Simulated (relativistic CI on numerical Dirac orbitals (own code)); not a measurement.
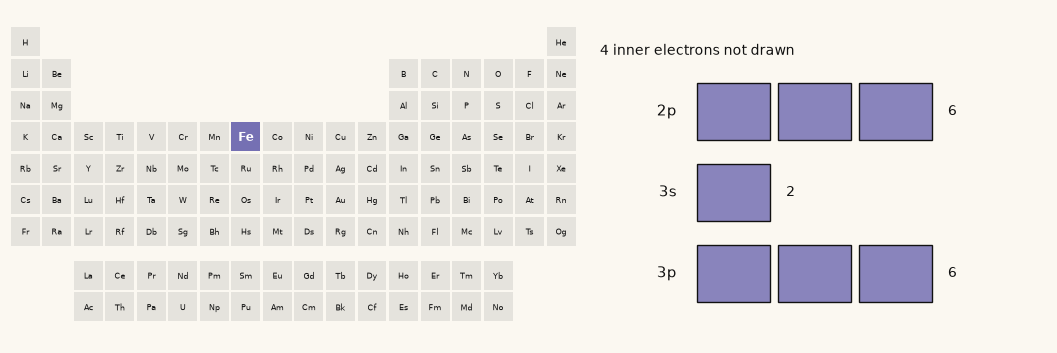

Figure 1. Left, the place of iron in the periodic table; right, the outer shells of the leading configuration of the lowest level: a box for each of the 2l + 1 orbitals, shaded by the share of the shell that is filled, with the electron count at the right.

Relativistic CI calculation, with input and output: Fe⁸⁺

Fe⁸⁺. Computed at this level: Dirac-Coulomb-Breit CI, KLI orbitals optimised for each configuration, model QED (radiative potential, 1s self-energy scaled to tabulated hydrogen-like ionisation energies), no configuration mixing (relativistic CI on numerical Dirac orbitals, in-house).

### The input
```
atom Fe  Z=26  charge=8  electrons=18
nucleus A=56  rms_radius_fm=3.7377
hamiltonian dirac-coulomb  breit=on  qed=on  c_scale=1
orbitals kli  potential=per-configuration
slater_scale 1
correlation none
mixing off
configurations
  [Ne] 3s2 3p6
  [Ne] 3s2 3p5 3d
  [Ne] 3s2 3p4 3d2
  [Ne] 3s 3p6 3d
  [Ne] 3p6 3d2
  [Ne] 3s 3p5 3d2
  [Ne] 3s2 3p5 4s
  [Ne] 3s2 3p5 4p
  [Ne] 3s2 3p4 3d 4s
  [Ne] 3s2 3p4 3d 4p
  [Ne] 3s2 3p5 4d
  [Ne] 3s 3p6 4s
  [Ne] 3s 3p5 3d 4s
  [Ne] 3s2 3p5 4f
  [Ne] 3s 3p6 4p
  [Ne] 3s 3p5 3d 4p
end
```

Hardware: 1 CPU thread, shared host.

The program writes its results to a structured record and prints no log; tables and figures of this report are taken from that record.

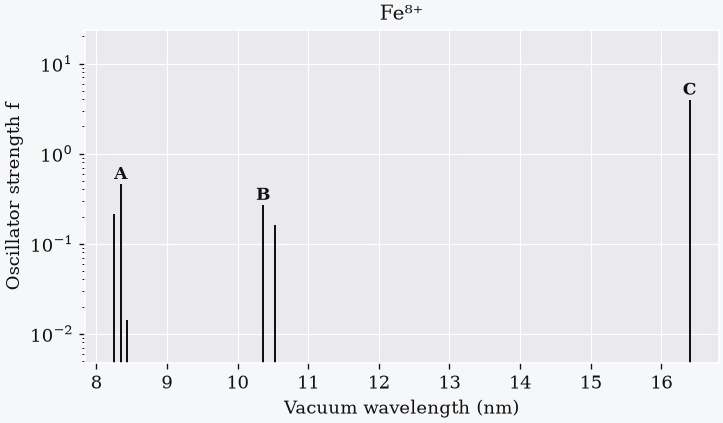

Figure 2. Absorption lines from the lowest level (oscillator strengths f) for Fe⁸⁺ (iron, Z = 26). A: 3s² 3p⁵ 4d ¹P°₁ ← 3s² 3p⁶ ¹S₀, 8.347 nm, f = 0.46; B: 3s² 3p⁵ 4s [3p₁/₂ 4s] J = 1 ← 3s² 3p⁶ ¹S₀, 10.36 nm, f = 0.27; C: 3s² 3p⁵ 3d ¹P°₁ ← 3s² 3p⁶ ¹S₀, 16.40 nm, f = 4.0. The strongest, C, lies in the extreme ultraviolet region.

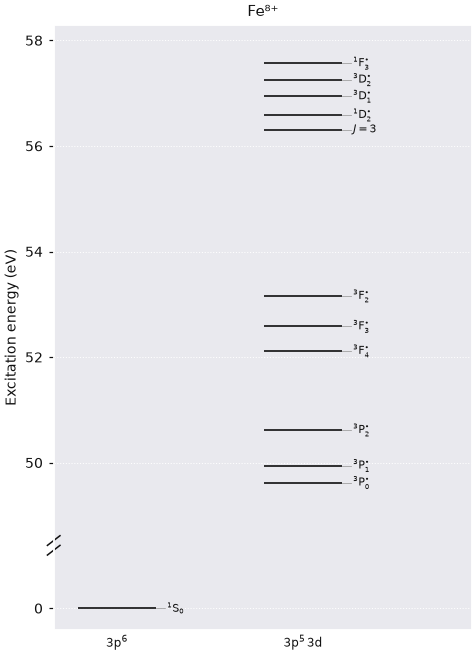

Figure 3. Level diagram of Fe⁸⁺. The lowest level is 3p⁶ ¹S₀. The first excited level, 3p⁵ 3d ³P°₀, lies at 49.6 eV. It is also the lowest level of opposite parity. The levels are close to LS coupling (mean leading weight 86 % in LS and 73 % in jj).

```
Configuration                   Level  E (eV)  LS purity (%)
          3p⁶                     ¹S₀       0            100
       3p⁵ 3d                    ³P°₀   49.63            100
       3p⁵ 3d                    ³P°₁   49.95             99
       3p⁵ 3d                    ³P°₂   50.62             98
       3p⁵ 3d                    ³F°₄   52.12            100
       3p⁵ 3d                    ³F°₃   52.58             95
       3p⁵ 3d                    ³F°₂   53.16             95
       3p⁵ 3d  [(3p₃/₂)³ 3d₅/₂] J = 3   56.30             69
       3p⁵ 3d                    ¹D°₂   56.59             55
       3p⁵ 3d                    ³D°₁   56.94             99
       3p⁵ 3d                    ³D°₂   57.26             57
       3p⁵ 3d                    ¹F°₃   57.57             67
```

### Results in brief

```
           quantity                          value
            outcome                      converged
       lowest level                    3s² 3p⁶ ¹S₀
first excited level  3s² 3p⁵ 3d ³P°₀, 400,255 cm⁻¹
    levels computed                            661
     SCF iterations                            130
          wall time                          1.1 s
```

### Remarks

Limits: configurations can be misplaced by up to about 7 % of their energy; only a limited list of configurations is included, so lower levels can be missing; only lines among the lowest 200 of 661 levels are drawn.
